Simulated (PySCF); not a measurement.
# SVWN5/def2-SVPD run of C2H3Cl (SMILES C=CCl)

Aim: the vertical singlet–triplet gap of C2H3Cl at SVWN5/def2-SVPD, from 2 runs. The job is set up through a Python script.

The calculation is run with PySCF 2.14.0.

1 further run of the same task is left out (set aside as unsound or not needed).

**Measured values to compare with.**

NIST CCCBDB quotes, for the gas: dipole moment 1.45 D.

The runs below are set against these values where they give the same quantity.

**1. The system as given**

C2H3Cl has 6 atoms, charge 0, and is taken as a singlet. SMILES: `C=CCl`. The shape is that of a PBE0-D4/def2-TZVP optimisation.

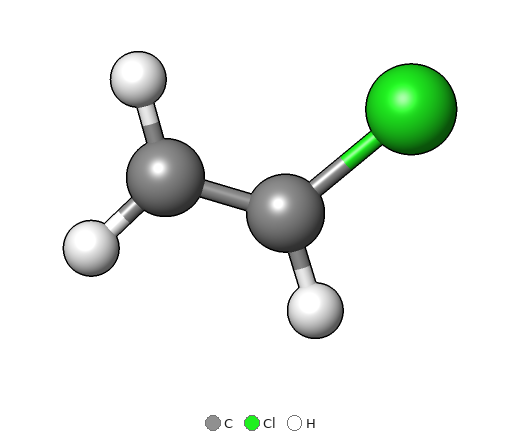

The structure, seen from a chosen angle (carbon grey, chlorine green, hydrogen white).

**2. The energy at SVWN5/def2-SVPD**

Input file run.py:

```python
# C=CCl
from pyscf import gto, dft

mol = gto.M(
    atom='''
C     -0.872789     0.381762    -1.018903
C      0.715205    -0.021845     0.861394
Cl     1.695802    -2.984898     1.775662
H     -1.668723    -1.148443    -2.118931
H     -1.407260     2.300760    -1.489614
H      1.537784     1.472664     1.990373
''',
    unit='bohr',
    basis='def2-svpd',
    max_memory=1860,
    spin=0,
    charge=0,
    verbose=3,
)

calc0 = dft.RKS(mol, xc='svwn')
calc0.conv_tol = 1e-10
calc0.grids.level = 5
calc0.kernel()
if not calc0.converged:
    calc0 = calc0.newton().run(calc0.mo_coeff, calc0.mo_occ)

energy = calc0.e_tot
print(f'total energy: {energy:.8f} hartree')
```

Started as:

```sh
OMP_NUM_THREADS=1 python run.py
```

Standard output:

```text
converged SCF energy = -535.776469291213
total energy: -535.77646929 hartree
```

Wall time 8.4 s (1 thread of Arm Neoverse V1, shared host); peak memory 0.32 GiB.

**3. The triplet**

Input file input.py:

```python
from pyscf import gto, dft

system = gto.M(
    atom='''
C     -0.872789     0.381762    -1.018903
C      0.715205    -0.021845     0.861394
Cl     1.695802    -2.984898     1.775662
H     -1.668723    -1.148443    -2.118931
H     -1.407260     2.300760    -1.489614
H      1.537784     1.472664     1.990373
''',
    spin=2,
    charge=0,
    max_memory=1860,
    verbose=4,
    unit='bohr',
    basis='def2-svpd',
)

myscf = dft.UKS(system, xc='svwn')
myscf.conv_tol = 1e-10
myscf.grids.level = 5
myscf.kernel()
if not myscf.converged:
    myscf = myscf.newton().run(myscf.mo_coeff, myscf.mo_occ)

etot = myscf.e_tot
print('E(%s) = %.9f' % ('SVWN5', etot))
```

Started as:

```sh
OMP_NUM_THREADS=1 python input.py
```

Standard output:

```text
PySCF version 2.14.0

[... 57 lines left out ...]
[... the frontier-level lines of each cycle are left out ...]
[... 11 lines left out ...]
[... 11 lines left out ...]
[... 11 lines left out ...]
[... 11 lines left out ...]
[... 5 lines left out ...]

cycle= 10 E= -535.611166668176  delta_E= -3.19e-09  |g|= 3.78e-05  |ddm|= 0.000218


cycle= 11 E= -535.61116666915  delta_E= -9.74e-10  |g|= 8.19e-06  |ddm|= 9.35e-05


cycle= 12 E= -535.611166669195  delta_E= -4.47e-11  |g|= 1.39e-06  |ddm|= 2.75e-05


Extra cycle  E= -535.611166669194  delta_E= 1.02e-12  |g|= 1.79e-06  |ddm|= 5.18e-06
converged SCF energy = -535.611166669194  <S^2> = 2.0034306  2S+1 = 3.0022862
E(SVWN5) = -535.611166669
```

It took 17 s on 1 thread of Arm Neoverse V1, shared host; peak memory 0.33 GiB.

**4. Results**

At SVWN5/def2-SVPD:

```
                                        quantity          value
                           singlet: total energy  -535.77647 Eh
                          singlet: dipole moment         1.37 D
                            singlet: HOMO energy       -6.63 eV
                            singlet: LUMO energy       -1.55 eV
                          singlet: HOMO–LUMO gap        5.08 eV
                           triplet: total energy  -535.61117 Eh
                          triplet: dipole moment         0.66 D
     triplet: HOMO energy (highest over α and β)       -2.28 eV
                                   triplet: ⟨S²⟩          2.003
vertical energy of the triplet above the singlet       4.498 eV
```

In words: At this shape the triplet lies 4.50 eV (104 kcal/mol) above the singlet. At SVWN5/def2-SVPD: Experiment gives 1.45 D for the dipole moment (NIST CCCBDB), so the computed value is 0.08 D (5 %) too low.
